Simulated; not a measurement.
# Run report: Ir$_{2}$P, geometry relaxation

The run: geometry relaxation of Ir$_{2}$P (3 atoms in the cell). Method and program: DFT LDA, scalar-relativistic, plane waves, PAW, no spin polarisation.

The structure derives from an entry of the Crystallography Open Database. It belongs to a series of runs on one base structure; here: cell and atoms relaxed tightly for response.

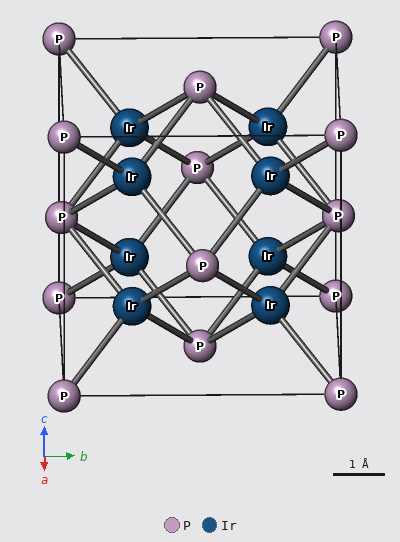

The structure as given in the input (ball-and-stick view of the cell 4 times as large as that of the calculation, set on its symmetry axes, seen at an oblique angle).

Summary

- outcome: converged
- space group (tolerance 0.01 Å): Fm-3m (225)
- electrons treated: 39
- free energy: −24054.1157 eV
- Fermi energy: 20.873 eV
- gap on the k-point mesh: none (metallic)
- pressure: 0.00 GPa
- final volume: 41.74 Å³
- largest force (length of the vector) at the end: under 0.001 eV/Å
- final cell: a = 3.894 Å, b = 3.894 Å, c = 3.894 Å, α = 60.00°, β = 60.00°, γ = 60.00°
- hardware: 1 thread of Arm Neoverse V2, 128 GiB of memory available, shared host
- wall time: 25 s
- peak memory: 0.36 GiB

Notes

Results for this metal are sensitive to the k-point mesh. Spin–orbit coupling is left out, which matters for Ir.

Input
```yaml
crystal:
  lattice:
    - [0.0, 2.7526803551, 2.7526803551]
    - [2.7526803551, 0.0, 2.7526803551]
    - [2.7526803551, 2.7526803551, 0.0]
  atoms:
    - { symbol: P, position: [0.0, 0.0, 0.0] }
    - { symbol: Ir, position: [0.25, 0.25, 0.25] }
    - { symbol: Ir, position: [0.75, 0.75, 0.75] }
basis:
  ecutwfc: 420
kpoints:
  mp_grid: { grid: [14, 14, 14] }
hamiltonian:
  xc: lda
scf:
  occupations: { method: fermi_dirac, width: 0.15 }
output:
  forces: true
  stress: true
  eigenvalues: true
relax:
  adjacent_minimum: "off"
  f_tol: 0.001
  max_steps: 60
  cell: { stress_tol: 0.01 }
```

Run as:
```bash
dft run input.yaml --threads 1 --pin off --max-ram 3072MiB --backend cpu --events-out ev --progress --plain --runs-dir out
```

Output
```
Engine: dft, aarch64-unknown-linux-gnu
Pseudopotentials: kind: paw
Pseudopotential: P, paw, valence charge 5, recommended cutoff 420 eV (normal), P.paw
Pseudopotential: Ir, paw, valence charge 17, recommended cutoff 420 eV (normal), Ir.paw
Functional definition: SPW92
  exchange = slater_x
  correlation = pw_c
Crystal: 3 atoms, lattice volume = 41.715 Å³
Basis set: ecut = 420 eV, 869 PW (Γ)
Bands: 24, of which v1, the nominal top of the filled ones, is band 20 counted from 1 (19 counted from 0)
Symmetry: 48 space group operations
Space group: Fm-3m (ITA 225), of the structure as read, at distance tolerance 3.5e-5 Å
k-points: 104 of 2744
Non-local potential: P, projectors of the file, l = 0: 2, l = 1: 2, l = 2: 2
Non-local potential: Ir, projectors of the file, l = 0: 3, l = 1: 2, l = 2: 2, l = 3: 1
PAW form: soft (Blöchl's): semilocal exchange-correlation on the pseudo side does not see the compensation charge
PAW frozen core: P, regenerated for the run's functional, and the local potential with it (the file was generated under x = pbe(κ = 0.804, μ = 0.2195149727645171), c = pbe(β = 0.06672455060314922))
PAW frozen core: Ir, regenerated for the run's functional, and the local potential with it (the file was generated under x = pbe(κ = 0.804, μ = 0.2195149727645171), c = pbe(β = 0.06672455060314922))
PAW one-centre angular grid: P, 110 points (default); XC on 64 Gauss nodes
PAW one-centre angular grid: Ir, 590 points (default); XC on 64 Gauss nodes
Initial density: superposition of atomic densities (neutral atoms: chi_scale 0, normalization atom), corrected by the library's trained network
Initial wavefunctions: pseudopotential atomic-orbital guess
Functional: x = slater, c = lda
SCF iter   1: F=—  HF=-24054.116601 eV  |F-HF|=—  |Δ(HF+E_count)|=         —  Δρ=6.53e-3  dr2=7.02e-3  ethr=1.77e-3  ⟨swp⟩=5.1  Hψ=10610  notcnv=0
preconditioner: auto → Kerker (q_TF=auto, 2.698 Å⁻¹)  [metal: Δε(μ)=0.062 eV  Ē_g=8.719 eV  σ=0.150 eV  W_gap=0.10  n_scr=14 (ndim 8)  ℏωp=27.6 eV  f_vac=0.002  D(μ)=0.91/eV (n_scr^D=8)]
SCF iter   2: F=—  HF=-24054.115992 eV  |F-HF|=—  |Δ(HF+E_count)|=   6.10e-4  Δρ=3.57e-3  dr2=1.87e-3  ethr=1.80e-5  ⟨swp⟩=2.1  Hψ=4226  notcnv=0
SCF iter   3: F=—  HF=-24054.115670 eV  |F-HF|=—  |Δ(HF+E_count)|=   3.21e-4  Δρ=4.54e-4  dr2=8.12e-5  ethr=4.80e-6  ⟨swp⟩=1.4  Hψ=2877  notcnv=0
SCF iter   4: F=—  HF=-24054.115652 eV  |F-HF|=—  |Δ(HF+E_count)|=   1.84e-5  Δρ=1.51e-4  dr2=6.39e-6  ethr=2.08e-7  ⟨swp⟩=2.2  Hψ=3426  notcnv=0
iter 5 did not close the SCF: its close was put off for the readings that it lacked (scf_convergence_deferred on its scf_iter line)
SCF iter   5: F=-24054.115650 eV  HF=-24054.115650 eV  |F-HF|=6.18e-11  |Δ(HF+E_count)|=   1.40e-6  Δρ=1.38e-5  dr2=6.09e-8  ethr=1.64e-8  ⟨swp⟩=2.1  Hψ=3308  notcnv=0
SCF iter   6: F=-24054.115650 eV  HF=-24054.115650 eV  |F-HF|=3.30e-9  |Δ(HF+E_count)|=   5.93e-9  Δρ=4.31e-6  dr2=1.24e-8  ethr=1.56e-10  ⟨swp⟩=3.0  Hψ=9234  notcnv=0
SCF 1 converged in 6 iterations: F = -24054.115650 eV  dr2 = 1.24e-8
  greatest PAW one-centre occupation: 1.000 electrons in one spin orbital (limit 2), on the Ir atom at site 2 (counted from 0), in its partial waves of l = 0
relax step   1: F+E_penalty+E_count = -24054.11565040 eV  Δ(F+E_penalty+E_count) = +0.000e0 eV  max|allowed force component| = 1.850e-17 eV/Å  Δτ_max = 0.0000 Å  P = +0.189 GPa  Ω = 41.715 Å³  (6 SCF iters, dr2 threshold 1.00e-7 eV, accepted)
Crystal: 3 atoms, lattice volume = 41.749 Å³
Initial density: handed on by an earlier stage of this run
Initial wavefunctions: those handed on with the density
iter 1 solved again at ethr=6.39e-9 eV; its pass at ethr=3.10e-3 eV (dr2=2.49e-6 eV) is discarded
SCF iter   1: F=—  HF=-24054.115653 eV  |F-HF|=—  |Δ(HF+E_count)|=         —  Δρ=6.54e-5  dr2=2.62e-6  ethr=6.39e-9  ⟨swp⟩=2.0  Hψ=12113  notcnv=0
preconditioner: auto → Kerker (q_TF=auto, 2.697 Å⁻¹)  [metal: Δε(μ)=0.064 eV  Ē_g=8.714 eV  σ=0.150 eV  W_gap=0.11  n_scr=14 (ndim 8)  ℏωp=27.6 eV  f_vac=0.001  D(μ)=0.91/eV (n_scr^D=8)]
SCF iter   2: F=—  HF=-24054.115652 eV  |F-HF|=—  |Δ(HF+E_count)|=   5.29e-7  Δρ=3.84e-5  dr2=9.50e-7  ethr=6.39e-9  ⟨swp⟩=1.0  Hψ=2496  notcnv=0
iter 3 did not close the SCF: its close was put off for the readings that it lacked (scf_convergence_deferred on its scf_iter line)
SCF iter   3: F=-24054.115652 eV  HF=-24054.115652 eV  |F-HF|=2.17e-8  |Δ(HF+E_count)|=   2.78e-7  Δρ=7.26e-6  dr2=3.98e-8  ethr=2.44e-9  ⟨swp⟩=2.0  Hψ=3446  notcnv=0
iter 4 did not close the SCF: its close was put off for the readings that it lacked (scf_convergence_deferred on its scf_iter line)
SCF iter   4: F=-24054.115652 eV  HF=-24054.115652 eV  |F-HF|=8.37e-10  |Δ(HF+E_count)|=   1.25e-8  Δρ=2.33e-6  dr2=2.45e-9  ethr=1.02e-10  ⟨swp⟩=2.0  Hψ=3575  notcnv=0
iter 5 did not close the SCF: its close was put off for the readings that it lacked (scf_convergence_deferred on its scf_iter line)
SCF iter   5: F=-24054.115652 eV  HF=-24054.115652 eV  |F-HF|=1.60e-10  |Δ(HF+E_count)|=  2.58e-10  Δρ=7.89e-7  dr2=3.41e-10  ethr=6.28e-12  ⟨swp⟩=2.1  Hψ=3596  notcnv=0
SCF iter   6: F=-24054.115652 eV  HF=-24054.115652 eV  |F-HF|=3.64e-12  |Δ(HF+E_count)|=  2.55e-11  Δρ=1.95e-7  dr2=1.89e-11  ethr=1.00e-12  ⟨swp⟩=1.0  Hψ=6401  notcnv=0
SCF 2 converged in 6 iterations: F = -24054.115652 eV  dr2 = 1.89e-11
relax step   2: F+E_penalty+E_count = -24054.11565188 eV  Δ(F+E_penalty+E_count) = -1.475e-6 eV  max|allowed force component| = 5.551e-17 eV/Å  Δτ_max = 0.0000 Å  P = -0.065 GPa  Ω = 41.749 Å³  energy of the carried Pulay correction = -1.152e-5 eV  (6 SCF iters, dr2 threshold 8.93e-8 eV, accepted)
Crystal: 3 atoms, lattice volume = 41.740 Å³
iter 1 solved again at ethr=4.49e-10 eV; its pass at ethr=3.10e-3 eV (dr2=1.75e-7 eV) is discarded
SCF iter   1: F=—  HF=-24054.115657 eV  |F-HF|=—  |Δ(HF+E_count)|=         —  Δρ=1.71e-5  dr2=1.81e-7  ethr=4.49e-10  ⟨swp⟩=2.0  Hψ=12111  notcnv=0
preconditioner: auto → Kerker (q_TF=auto, 2.698 Å⁻¹)  [metal: Δε(μ)=0.064 eV  Ē_g=8.716 eV  σ=0.150 eV  W_gap=0.11  n_scr=14 (ndim 8)  ℏωp=27.6 eV  f_vac=0.001  D(μ)=0.91/eV (n_scr^D=8)]
SCF iter   2: F=—  HF=-24054.115657 eV  |F-HF|=—  |Δ(HF+E_count)|=   3.64e-8  Δρ=1.01e-5  dr2=6.77e-8  ethr=4.49e-10  ⟨swp⟩=1.0  Hψ=2496  notcnv=0
iter 3 did not close the SCF: its close was put off for the readings that it lacked (scf_convergence_deferred on its scf_iter line)
SCF iter   3: F=-24054.115657 eV  HF=-24054.115657 eV  |F-HF|=1.65e-9  |Δ(HF+E_count)|=   2.01e-8  Δρ=2.06e-6  dr2=3.22e-9  ethr=1.74e-10  ⟨swp⟩=2.0  Hψ=3444  notcnv=0
iter 4 did not close the SCF: its close was put off for the readings that it lacked (scf_convergence_deferred on its scf_iter line)
SCF iter   4: F=-24054.115657 eV  HF=-24054.115657 eV  |F-HF|=6.18e-11  |Δ(HF+E_count)|=  9.46e-10  Δρ=6.33e-7  dr2=1.67e-10  ethr=8.24e-12  ⟨swp⟩=2.0  Hψ=3570  notcnv=0
iter 5 did not close the SCF: its close was put off for the readings that it lacked (scf_convergence_deferred on its scf_iter line)
SCF iter   5: F=-24054.115657 eV  HF=-24054.115657 eV  |F-HF|=3.64e-12  |Δ(HF+E_count)|=  2.55e-11  Δρ=2.07e-7  dr2=2.30e-11  ethr=1.00e-12  ⟨swp⟩=2.2  Hψ=3637  notcnv=0
SCF iter   6: F=-24054.115657 eV  HF=-24054.115657 eV  |F-HF|=7.28e-12  |Δ(HF+E_count)|=    0.00e0  Δρ=4.76e-8  dr2=1.09e-12  ethr=1.00e-12  ⟨swp⟩=1.0  Hψ=5408  notcnv=0
SCF 3 converged in 6 iterations: F = -24054.115657 eV  dr2 = 1.09e-12
relax step   3: F+E_penalty+E_count = -24054.11565653 eV  Δ(F+E_penalty+E_count) = -4.649e-6 eV  max|allowed force component| = 1.018e-16 eV/Å  Δτ_max = 0.0000 Å  P = -0.000 GPa  Ω = 41.740 Å³  energy of the carried Pulay correction = -8.589e-6 eV  (6 SCF iters, dr2 threshold 1.04e-8 eV, accepted)
Initial wavefunctions: pseudopotential atomic-orbital guess (no wavefunctions were taken with the density)
iter 1 solved again at ethr=1.70e-7 eV; its pass at ethr=3.10e-3 eV (dr2=6.65e-5 eV) is discarded
SCF iter   1: F=—  HF=-24054.115660 eV  |F-HF|=—  |Δ(HF+E_count)|=         —  Δρ=3.64e-7  dr2=2.71e-11  ethr=1.70e-7  ⟨swp⟩=3.4  Hψ=17628  notcnv=0
eigensolver tolerance schedule: the retry pair's looser diagonalisation over-reported the residual by 2456762.61 of it (diagonalisation noise at an unbounded share of the residual, at the tolerance the schedule requests for it); recorded, not acted on — ethr = c·dr2/N_el stays at c = 1.0e-1
SCF iter   2: F=—  HF=-24054.115658 eV  |F-HF|=—  |Δ(HF+E_count)|=   1.94e-6  Δρ=2.45e-7  dr2=8.52e-12  ethr=1.00e-12  ⟨swp⟩=4.1  Hψ=7389  notcnv=0
SCF iter   3: F=—  HF=-24054.115658 eV  |F-HF|=—  |Δ(HF+E_count)|=  7.28e-12  Δρ=1.75e-7  dr2=4.51e-12  ethr=1.00e-12  ⟨swp⟩=1.0  Hψ=2496  notcnv=0
iter 4 did not close the SCF: its close was put off for the readings that it lacked (scf_convergence_deferred on its scf_iter line)
SCF iter   4: F=-24054.115658 eV  HF=-24054.115658 eV  |F-HF|=7.28e-12  |Δ(HF+E_count)|=  3.64e-12  Δρ=1.17e-8  dr2=4.28e-14  ethr=1.00e-12  ⟨swp⟩=1.0  Hψ=2496  notcnv=0
iter 5 did not close the SCF: its close was put off for the readings that it lacked (scf_convergence_deferred on its scf_iter line)
SCF iter   5: F=-24054.115658 eV  HF=-24054.115658 eV  |F-HF|=1.46e-11  |Δ(HF+E_count)|=  1.46e-11  Δρ=4.65e-9  dr2=1.33e-14  ethr=1.00e-12  ⟨swp⟩=1.0  Hψ=2496  notcnv=0
iter 6 did not close the SCF: its close was put off for the readings that it lacked (scf_convergence_deferred on its scf_iter line)
SCF iter   6: F=-24054.115658 eV  HF=-24054.115658 eV  |F-HF|=1.46e-11  |Δ(HF+E_count)|=  1.09e-11  Δρ=3.06e-9  dr2=1.25e-15  ethr=1.00e-12  ⟨swp⟩=1.0  Hψ=2496  notcnv=0
iter 7 did not close the SCF: its close was put off for the readings that it lacked (scf_convergence_deferred on its scf_iter line)
SCF iter   7: F=-24054.115658 eV  HF=-24054.115658 eV  |F-HF|=7.28e-12  |Δ(HF+E_count)|=  7.28e-12  Δρ=7.69e-10  dr2=1.85e-16  ethr=1.00e-12  ⟨swp⟩=1.0  Hψ=2496  notcnv=0
SCF iter   8: F=-24054.115658 eV  HF=-24054.115658 eV  |F-HF|=2.18e-11  |Δ(HF+E_count)|=  1.46e-11  Δρ=9.53e-11  dr2=3.71e-18  ethr=1.00e-12  ⟨swp⟩=2.0  Hψ=6215  notcnv=0
SCF 4 converged in 8 iterations: F = -24054.115658 eV  dr2 = 3.71e-18
relax step   4: F+E_penalty+E_count = -24054.11565790 eV  Δ(F+E_penalty+E_count) = -1.375e-6 eV  max|allowed force component| = 8.635e-17 eV/Å  Δτ_max = 0.0000 Å  P = +0.000 GPa  Ω = 41.740 Å³  stress off target by 2.88e-4 GPa  SCF on the basis re-selected at this cell (its energy is not comparable with the rows above)  (8 SCF iters)
```

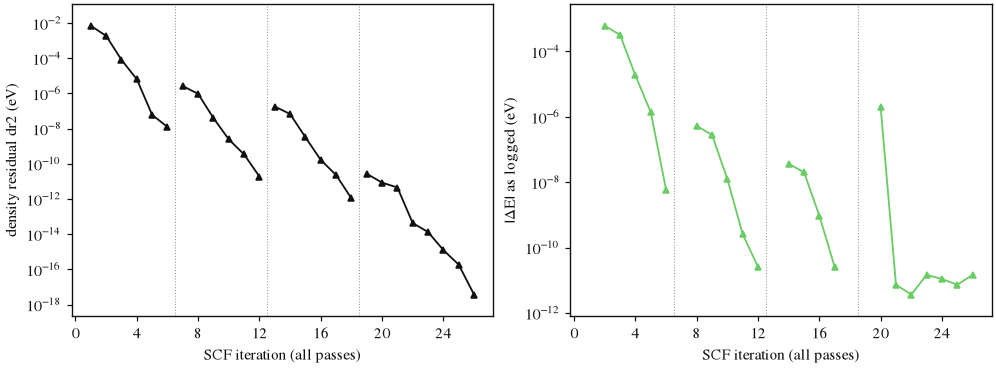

Convergence of the self-consistent field: density residual dr2 and size of the energy change against the SCF iteration. The dotted lines part the SCF passes of the relaxation: geometry steps, rejected trials and re-solves on a re-selected basis. The passes take 6, 6, 6 and 8 iterations.

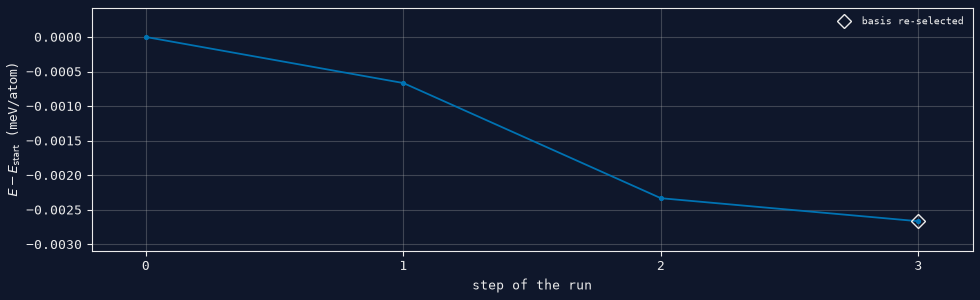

Progress of the relaxation, step by step (the first geometry is step 0 here and step 1 in the log). Over 2 geometry steps the energy falls by next to nothing (0.0 meV per atom). All forces vanish by symmetry, so only the cell relaxes. Pressure: 0.19 GPa at the start and 0.00 GPa at the end. The atoms keep their places (all moves are under 0.005 Å). The cell stays as it was. The space group stays Fm-3m (No. 225). A last SCF at the same geometry on a re-selected plane-wave basis shifts the energy by next to nothing (0.0 meV per atom).

```
basis re-selected at this cell: Δ(F+E_penalty+E_count) = -1.375e-6 eV, ΔP = +0.000 GPa vs the last step (what re-selecting the basis moved, of the pressure what is left beyond the Pulay correction that the steps carried, after the strain that the cell walked since its last selection, with what the two solves' SCF thresholds leave and, on support functions, any second-order correction that the steps lacked; it is no measure of the basis error at this ecutwfc). This SCF's stress stands 2.88e-4 GPa from its target on what of the cell is left free (relax.cell.stress_tol is 1.00e-2 GPa) and its largest allowed force component is 8.64e-17 eV/Å (relax.f_tol is 1.00e-3 eV/Å): within both
SCF converged after 8 iterations
Free energy (F): -24054.115658 eV
Harris-Foulkes:  -24054.115658 eV  (|F-HF|=2.18e-11)
Internal energy: -24054.044204 eV  (E = F + TS)
E sigma→0 (E₀):  -24054.079931 eV
Entropy (-TS):   -0.071454 eV (-23.818 meV/atom)
Fermi energy:    20.872639 eV
--- Per-component energies (eV) ---
  E_band       = -257.832647
  E_kinetic    = 1333.545311
  E_local      = -2848.978031  (includes V_loc(G=0)·N_el)
  E_nonlocal   = 193.120338
  E_hartree    = 1109.207550
  E_xc         = -599.107456
  E_vxc        = -667.340864  (∫ρ·V_xc dr)
  E_paw        = -18447.827919  (= ΣΔE_a)
  E_vpaw       = -486.594601  (= ΣTr[D̂ρ^β])
  E_aug_tail   = 0.000099  (compensation charges beyond the density's cutoff)
  E_ewald      = -4794.944653
  E_core_change = 0.940556  (= ΣΔE_core)
  E_smearing   = -0.071454  (= −TS)
  E_closure    = -0.000000  (closes the sum)
  Σ components = -24054.115658   (vs F -24054.115658, Δ=0.00e0)
--- Forces (eV/Å), atoms counted from 1 ---
  atom   1  P     -0.00000000     0.00000000     0.00000000
  atom   2  Ir     0.00000000    -0.00000000    -0.00000000
  atom   3  Ir    -0.00000000     0.00000000     0.00000000
  max |Σ_I F_I| component: 3.70e-17 eV/Å
--- Stress (GPa, compression-positive) ---
        0.000288       0.000000       0.000000
        0.000000       0.000288       0.000000
        0.000000       0.000000       0.000288
  P = ⅓ Tr σ = 0.0003 GPa (0.003 kbar)
--- Band table (eV; the first three rows and the last of 104) ---
  k-point 0: bands = ["-71.4809", "-71.4252", "-28.4869", "-28.4869", "-28.4869", "-28.1867", "-28.1867", "-28.1867", "6.2102", "13.0870", "13.0870", "13.0870", "14.7097", "14.7097", "20.2619", "20.2619", "20.2619", "21.1980", "22.4720", "22.4720", "25.2951", "25.2951", "25.2951", "25.8356"]
  k-point 1: bands = ["-71.4802", "-71.4259", "-28.4837", "-28.4833", "-28.4833", "-28.1912", "-28.1906", "-28.1906", "6.2780", "13.0587", "13.1319", "13.1319", "14.7685", "14.7685", "20.1142", "20.1705", "20.1705", "21.3700", "22.1785", "22.1785", "24.7383", "25.2166", "25.2166", "25.9266"]
  k-point 2: bands = ["-71.4782", "-71.4279", "-28.4745", "-28.4727", "-28.4727", "-28.2046", "-28.2023", "-28.2023", "6.4738", "12.9903", "13.2630", "13.2630", "14.9442", "14.9442", "19.7185", "19.9016", "19.9016", "21.5098", "21.5098", "21.8484", "23.4876", "25.1794", "25.1794", "26.1492"]
  k-point 103: bands = ["-71.4550", "-71.4509", "-28.5606", "-28.5481", "-28.3857", "-28.3017", "-28.1402", "-28.1320", "8.3026", "12.7864", "13.4802", "15.1120", "16.2528", "16.4408", "16.6635", "18.1311", "18.3591", "18.9295", "19.4191", "19.8604", "22.6627", "22.6709", "27.7615", "28.4962"]
--- Relaxed structure (3 steps of the walk, 3 accepted, 1 SCFs on fresh bases) ---
  F+E_penalty+E_count = -24054.11565790 eV   max|allowed force component| = 8.635e-17 eV/Å   (the final SCF, on the basis selected at the relaxed cell)
  cell:  # Å, volume = 41.7404 Å³
    - [5.859677837829928e-34, 2.7532287306214127, 2.7532287306214127]
    - [2.7532287306214127, -1.4967655346630803e-34, 2.7532287306214127]
    - [2.7532287306214127, 2.7532287306214127, -5.827831762624331e-34]
  atoms:
    - { symbol: P, position: [2.1211366006227091e-35, -2.725440370878857e-35, -2.2911919329560968e-35] }
    - { symbol: Ir, position: [0.25, 0.25, 0.25] }
    - { symbol: Ir, position: [0.7499999999999999, 0.7499999999999999, 0.7499999999999999] }
```

Trajectory as extended XYZ (Å, eV, eV/Å), 4 frames, from step=1 to step=4
```
3
Lattice="0.0000 2.7527 2.7527 2.7527 0.0000 2.7527 2.7527 2.7527 0.0000" Properties=species:S:1:pos:R:3:forces:R:3 step=1 energy=-24054.11565 pressure_GPa=0.19
P     0.0000    0.0000    0.0000    0.0000   0.0000   0.0000
Ir    1.3763    1.3763    1.3763    0.0000   0.0000   0.0000
Ir    4.1290    4.1290    4.1290    0.0000   0.0000   0.0000
3
Lattice="0.0000 2.7534 2.7534 2.7534 0.0000 2.7534 2.7534 2.7534 0.0000" Properties=species:S:1:pos:R:3:forces:R:3 step=2 energy=-24054.11565 pressure_GPa=-0.06
P     0.0000    0.0000    0.0000    0.0000   0.0000   0.0000
Ir    1.3767    1.3767    1.3767    0.0000   0.0000   0.0000
Ir    4.1301    4.1301    4.1301    0.0000   0.0000   0.0000
3
Lattice="0.0000 2.7532 2.7532 2.7532 0.0000 2.7532 2.7532 2.7532 0.0000" Properties=species:S:1:pos:R:3:forces:R:3 step=3 energy=-24054.11566 pressure_GPa=-0.00
P     0.0000    0.0000    0.0000    0.0000   0.0000   0.0000
Ir    1.3766    1.3766    1.3766    0.0000   0.0000   0.0000
Ir    4.1298    4.1298    4.1298    0.0000   0.0000   0.0000
3
Lattice="0.0000 2.7532 2.7532 2.7532 0.0000 2.7532 2.7532 2.7532 0.0000" Properties=species:S:1:pos:R:3:forces:R:3 step=4 energy=-24054.11566 pressure_GPa=0.00
P     0.0000    0.0000    0.0000    0.0000   0.0000   0.0000
Ir    1.3766    1.3766    1.3766    0.0000   0.0000   0.0000
Ir    4.1298    4.1298    4.1298    0.0000   0.0000   0.0000
```
